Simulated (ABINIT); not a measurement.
Run report: CsH, effective mass calculation (part 1 of 2)

System: CsH (2 atoms in the cell).
Method: Kohn-Sham DFT of a periodic cell, LDA, PseudoDojo NC SR LDA v0.4.1 standard, no spin polarisation (ABINIT 10.8.3).

The structure derives from an entry of the Crystallography Open Database.

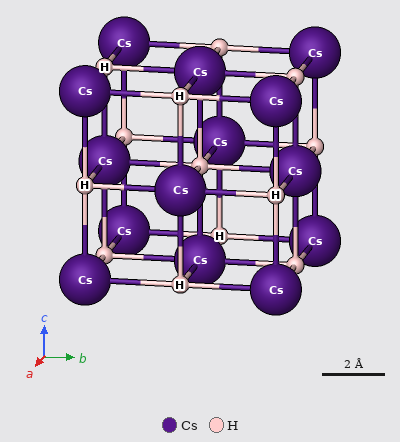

The structure (ball-and-stick view of the cell 4 times as large as that of the calculation, set on its symmetry axes, seen slightly off an axis). An atom can appear more than once, as a periodic image. Near neighbours in the periodic cell (some may lie outside the picture): Cs has 6 H at 3.19 Å; H has 6 Cs at 3.19 Å.

## The input
```
# Datasets
ndtset 3

# Pseudopotentials
pp_dirpath "./"
pseudos "Cs.upf, H.upf"

# Structure
acell 8.519854491 8.519854491 8.519854491
rprim
     0.0000000000     0.7071067812     0.7071067812
     0.7071067812     0.0000000000     0.7071067812
     0.7071067812     0.7071067812     0.0000000000
ntypat 2
znucl 55 1
natom 2
typat 1 2
xred
            0.0            0.0            0.0
            1/2            1/2            1/2

# Plane-wave basis
ecut 28.0

# Exchange and correlation
ixc 7

# Bands and occupations
occopt 1

# SCF cycle
nstep 80
diemac 6.0

# Output
iomode 3
prteig 0
prtebands 0

# Dataset 1: ground state
kptopt1 1
ngkpt1 5 5 5
nshiftk1 1
shiftk1 0.0 0.0 0.0
nband1 5
tolvrs1 1.0e-14
prtden1 1
prtwf1 0

# Datasets 2 and 3: the band edges
kptopt2 0
nkpt2 1
kpt2
  0.4000000000 0.0 0.0
istwfk2 1*1
nband2 10
getden2 1
kptopt3 0
nkpt3 1
kpt3
  0.4000000000 0.0 0.0
istwfk3 1*1
nband3 10
getden3 1

# Dataset 2: bands at fixed density
iscf2 -2
nbdbuf2 2
tolwfr2 1.0e-20
nstep2 200

# Dataset 3: effective masses
iscf3 -3
getwfk3 2
rfelfd3 2
rfdir3 1 1 1
nqpt3 1
qpt3 0.0 0.0 0.0
tolwfr3 1.0e-20
nbdbuf3 2
nstep3 200
efmas3 1
efmas_bands3 5 6
efmas_calc_dirs3 1
efmas_n_dirs3 5
efmas_dirs3
  1 0 0
  0 1 0
  0 0 1
  1 1 0
  1 1 1
efmas_ntheta3 60
prtwf3 0
prtden3 0
prtpot3 0
```

Launch command:
```bash
abinit run.abi > log 2>&1
```

## Output
```
.Version 10.8.3 of ABINIT
 DATASET    1 : space group Fm -3 m (#225); Bravais cF (face-center cubic)
================================================================================
 Values of the parameters that define the memory need for DATASET  1.
     intxc =       0    ionmov =       0      iscf =       7    lmnmax =       8
     lnmax =       8     mgfft =      45  mpssoang =       4    mqgrid =    3001
     natom =       2  nloc_mem =       1    nspden =       1   nspinor =       1
    nsppol =       1      nsym =      48    n1xccc =    2501    ntypat =       2
    occopt =       1   xclevel =       1
       mpw =        3117          nfft =       91125          nkpt =          10
================================================================================
================================================================================

 DATASET    2 : space group Fm -3 m (#225); Bravais cF (face-center cubic)
================================================================================
 Values of the parameters that define the memory need for DATASET  2.
     intxc =       0    ionmov =       0      iscf =      -2    lmnmax =       8
     lnmax =       8     mgfft =      45  mpssoang =       4    mqgrid =    3001
     natom =       2  nloc_mem =       1    nspden =       1   nspinor =       1
    nsppol =       1      nsym =      48    n1xccc =    2501    ntypat =       2
    occopt =       1   xclevel =       1
       mpw =        3097          nfft =       91125          nkpt =           1
================================================================================
================================================================================

 DATASET    3 : space group Fm -3 m (#225); Bravais cF (face-center cubic)
================================================================================
 Values of the parameters that define the memory need for DATASET  3 (RF).
     intxc =       0      iscf =      -3    lmnmax =      32     lnmax =       8
     mgfft =      45  mpssoang =       4    mqgrid =    3001     natom =       2
  nloc_mem =       1    nspden =       1   nspinor =       1    nsppol =       1
      nsym =      48    n1xccc =    2501    ntypat =       2    occopt =       1
   xclevel =       1
      nfft =       91125          nkpt =           1
================================================================================
================================================================================

--------------------------------------------------------------------------------
------------- Echo of variables that govern the present computation ------------
--------------------------------------------------------------------------------
 -outvars: echo values of preprocessed input variables --------
            acell      8.5198544910E+00  8.5198544910E+00  8.5198544910E+00 Bohr
              amu      1.32905430E+02  1.00794000E+00
           diemac      6.00000000E+00
             ecut      2.80000000E+01 Hartree
           getden1          0
           getden2          1
           getden3          1
           getwfk1          0
           getwfk2          0
           getwfk3          2
             iscf1          7
             iscf2         -2
             iscf3         -3
              ixc           7
           jdtset        1    2    3
           kptopt1          1
           kptopt2          0
           kptopt3          0
         kptrlatt        5    0    0      0    5    0      0    0    5
          kptrlen1     4.25992725E+01
          kptrlen2     3.00000000E+01
          kptrlen3     3.00000000E+01
            natom           2
            nband1          5
            nband2         10
            nband3         10
           nbdbuf1          0
           nbdbuf2          2
           nbdbuf3          2
           ndtset           3
            ngfft          45      45      45
             nkpt1         10
             nkpt2          1
             nkpt3          1
             nqpt1          0
             nqpt2          0
             nqpt3          1
            nstep1         80
            nstep2        200
            nstep3        200
             nsym          48
           ntypat           2
        optdriver1          0
        optdriver2          0
        optdriver3          1
           prtden1          1
           prtden2          1
           prtden3          0
        prtebands           0
           prteig           0
            prtwf1          0
            prtwf2          1
            prtwf3          0
           rfelfd1          0
           rfelfd2          0
           rfelfd3          2
            rprim      0.0000000000E+00  7.0710678120E-01  7.0710678120E-01
                       7.0710678120E-01  0.0000000000E+00  7.0710678120E-01
                       7.0710678120E-01  7.0710678120E-01  0.0000000000E+00
           shiftk1     0.00000000E+00  0.00000000E+00  0.00000000E+00
           shiftk2     5.00000000E-01  5.00000000E-01  5.00000000E-01
           shiftk3     5.00000000E-01  5.00000000E-01  5.00000000E-01
          spgroup         225
           tolvrs1     1.00000000E-14
           tolvrs2     0.00000000E+00
           tolvrs3     0.00000000E+00
           tolwfr1     0.00000000E+00
           tolwfr2     1.00000000E-20
           tolwfr3     1.00000000E-20
            typat      1  2
           useylm1          0
           useylm2          0
           useylm3          1
           xangst      0.0000000000E+00  0.0000000000E+00  0.0000000000E+00
                       3.1879999979E+00  3.1879999979E+00  3.1879999979E+00
            xcart      0.0000000000E+00  0.0000000000E+00  0.0000000000E+00
                       6.0244468854E+00  6.0244468854E+00  6.0244468854E+00
             xred      0.0000000000E+00  0.0000000000E+00  0.0000000000E+00
                       5.0000000000E-01  5.0000000000E-01  5.0000000000E-01
            znucl       55.00000    1.00000

================================================================================

 chkinp: Checking input parameters for consistency, jdtset=   1.

 chkinp: Checking input parameters for consistency, jdtset=   2.

 chkinp: Checking input parameters for consistency, jdtset=   3.

================================================================================
== DATASET  1 ==================================================================

--- !DatasetInfo
iteration_state: {dtset: 1, }
dimensions: {natom: 2, nkpt: 10, mband: 5, nsppol: 1, nspinor: 1, nspden: 1, mpw: 3117, }
cutoff_energies: {ecut:  28.0, pawecutdg:  -1.0, }
electrons: {nelect:   1.00000000E+01, charge:   0.00000000E+00, occopt:   1.00000000E+00, tsmear:   1.00000000E-02, }
meta: {optdriver: 0, ionmov: 0, optcell: 0, iscf: 7, paral_kgb: 0, }
...

 Exchange-correlation functional for the present dataset will be:
  LDA: Perdew-Wang 92 LSD fit to Ceperley-Alder data - ixc=7
  J.P.Perdew and Y.Wang, PRB 45, 13244 (1992)

 Real(R)+Recip(G) space primitive vectors, cartesian coordinates (Bohr,Bohr^-1):
 R(1)=  0.0000000  6.0244469  6.0244469  G(1)= -0.0829952  0.0829952  0.0829952
 R(2)=  6.0244469  0.0000000  6.0244469  G(2)=  0.0829952 -0.0829952  0.0829952
 R(3)=  6.0244469  6.0244469  0.0000000  G(3)=  0.0829952  0.0829952 -0.0829952
 Unit cell volume ucvol=  4.3730207E+02 bohr^3
 Angles (23,13,12)=  6.00000000E+01  6.00000000E+01  6.00000000E+01 degrees

 getcut: wavevector=  0.0000  0.0000  0.0000  ngfft=  45  45  45
         ecut(hartree)=     28.000   => boxcut(ratio)=   2.16809

--- Pseudopotential description ------------------------------------------------
- pspini: atom type   1  psp file is ./Cs.upf
  55.00000   9.00000  201201                  znucl, zion, pspdat
12 -1012 3 -1 2328                            pspcod,pspxc,lmax,lloc,mmax
     nproj     2     2     2     2

- pspini: atom type   2  psp file is ./H.upf
   1.00000   1.00000  180309                  znucl, zion, pspdat
12 -1012 1 -1 1180                            pspcod,pspxc,lmax,lloc,mmax
     nproj     2     1     0     0

   2.20416525E+02                                ecore*ucvol(ha*bohr**3)
--------------------------------------------------------------------------------

================================================================================

--- !BeginCycle
iteration_state: {dtset: 1, }
solver: {iscf: 7, nstep: 80, nline: 4, wfoptalg: 0, }
tolerances: {tolvrs: 1.00E-14, }
...

     iter   Etot(hartree)      deltaE(h)  residm     vres2
 ETOT  1  -24.001995257917    -2.400E+01 9.390E-03 2.114E+02
 ETOT  2  -24.025647879836    -2.365E-02 9.234E-06 6.651E+00
 ETOT  3  -24.026856143617    -1.208E-03 2.006E-05 2.417E-01
 ETOT  4  -24.026875173877    -1.903E-05 6.565E-07 3.691E-04
 ETOT  5  -24.026875260185    -8.631E-08 1.704E-08 6.120E-05
 ETOT  6  -24.026875268564    -8.380E-09 3.742E-10 3.630E-07
 ETOT  7  -24.026875268704    -1.396E-10 2.471E-11 2.896E-08
 ETOT  8  -24.026875268715    -1.075E-11 8.022E-13 8.535E-09
 ETOT  9  -24.026875268718    -2.750E-12 8.478E-14 3.019E-12
 ETOT 10  -24.026875268717     9.059E-13 7.139E-15 9.082E-12
 ETOT 11  -24.026875268717    -2.842E-13 7.713E-16 1.554E-12
 ETOT 12  -24.026875268717     6.395E-14 6.244E-17 7.354E-16

 At SCF step   12       vres2   =  7.35E-16 < tolvrs=  1.00E-14 =>converged.

 Cartesian components of stress tensor (hartree/bohr^3)
  sigma(1 1)=  4.45773606E-05  sigma(3 2)=  0.00000000E+00
  sigma(2 2)=  4.45773606E-05  sigma(3 1)=  0.00000000E+00
  sigma(3 3)=  4.45773606E-05  sigma(2 1)=  0.00000000E+00

--- !ResultsGS
iteration_state: {dtset: 1, }
comment   : Summary of ground state results
lattice_vectors:
- [  0.0000000,   6.0244469,   6.0244469, ]
- [  6.0244469,   0.0000000,   6.0244469, ]
- [  6.0244469,   6.0244469,   0.0000000, ]
lattice_lengths: [   8.51985,    8.51985,    8.51985, ]
lattice_angles: [ 60.000,  60.000,  60.000, ] # degrees, (23, 13, 12)
lattice_volume:   4.3730207E+02
convergence: {deltae:  6.395E-14, res2:  7.354E-16, residm:  6.244E-17, diffor: null, }
etotal    :  -2.40268753E+01
entropy   :   0.00000000E+00
fermie    :   5.57037442E-02
cartesian_stress_tensor: # hartree/bohr^3
- [  4.45773606E-05,   0.00000000E+00,   0.00000000E+00, ]
- [  0.00000000E+00,   4.45773606E-05,   0.00000000E+00, ]
- [  0.00000000E+00,   0.00000000E+00,   4.45773606E-05, ]
pressure_GPa:  -1.3115E+00
xred      :
- [  0.0000E+00,   0.0000E+00,   0.0000E+00, Cs]
- [  5.0000E-01,   5.0000E-01,   5.0000E-01,  H]
cartesian_forces: # hartree/bohr
- [ -0.00000000E+00,  -0.00000000E+00,  -0.00000000E+00, ]
- [ -0.00000000E+00,  -0.00000000E+00,  -0.00000000E+00, ]
force_length_stats: {min:   0.00000000E+00, max:   0.00000000E+00, mean:   0.00000000E+00, }
...

 Integrated electronic density in atomic spheres:
 ------------------------------------------------
 Atom  Sphere_radius  Integrated_density
    1        2.00000          4.47250112
    2        2.00000          1.08620283
================================================================================

 ----iterations are completed or convergence reached----

 Mean square residual over all n,k,spin=   99.399E-19; max=  62.440E-18
 reduced coordinates (array xred) for    2 atoms
       0.000000000000      0.000000000000      0.000000000000
       0.500000000000      0.500000000000      0.500000000000
 rms dE/dt=  0.0000E+00; max dE/dt=  0.0000E+00; dE/dt below (all hartree)
    1       0.000000000000      0.000000000000      0.000000000000
    2       0.000000000000      0.000000000000      0.000000000000

 cartesian coordinates (angstrom) at end:
    1      0.00000000000000     0.00000000000000     0.00000000000000
    2      3.18799999789883     3.18799999789883     3.18799999789883

 cartesian forces (hartree/bohr) at end:
    1     -0.00000000000000    -0.00000000000000    -0.00000000000000
    2     -0.00000000000000    -0.00000000000000    -0.00000000000000
 frms,max,avg= 0.0000000E+00 0.0000000E+00   0.000E+00  0.000E+00  0.000E+00 h/b

 cartesian forces (eV/Angstrom) at end:
    1     -0.00000000000000    -0.00000000000000    -0.00000000000000
    2     -0.00000000000000    -0.00000000000000    -0.00000000000000
 frms,max,avg= 0.0000000E+00 0.0000000E+00   0.000E+00  0.000E+00  0.000E+00 e/A
 length scales=  8.519854491000  8.519854491000  8.519854491000 bohr
              =  4.508512833788  4.508512833788  4.508512833788 angstroms
 Fermi (or HOMO) energy (hartree) =   0.05570   Average Vxc (hartree)=  -0.28350
 Eigenvalues (hartree) for nkpt=  10  k points:
 kpt#   1, nband=  5, wtk=  0.00800, kpt=  0.0000  0.0000  0.0000 (reduced coord)
  -0.72636   -0.22573   -0.22573   -0.22573   -0.00421
 prteigrs : prtvol=0 or 1, do not print more k-points.

--- !EnergyTerms
iteration_state     : {dtset: 1, }
comment             : Components of total free energy in Hartree
kinetic             :  5.64838968046870E+00
hartree             :  3.20041899910424E+00
xc                  : -7.18810317350122E+00
Ewald energy        : -1.64153610085645E+01
psp_core            :  5.04037229555116E-01
local_psp           : -1.30818141401074E+01
non_local_psp       :  3.30555714432816E+00
total_energy        : -2.40268752687169E+01
total_energy_eV     : -6.53804583221065E+02
band_energy         : -2.80228851875762E+00
...

 Cartesian components of stress tensor (hartree/bohr^3)
  sigma(1 1)=  4.45773606E-05  sigma(3 2)=  0.00000000E+00
  sigma(2 2)=  4.45773606E-05  sigma(3 1)=  0.00000000E+00
  sigma(3 3)=  4.45773606E-05  sigma(2 1)=  0.00000000E+00

-Cartesian components of stress tensor (GPa)         [Pressure= -1.3115E+00 GPa]
- sigma(1 1)=  1.31151123E+00  sigma(3 2)=  0.00000000E+00
- sigma(2 2)=  1.31151123E+00  sigma(3 1)=  0.00000000E+00
- sigma(3 3)=  1.31151123E+00  sigma(2 1)=  0.00000000E+00

================================================================================
== DATASET  2 ==================================================================
```
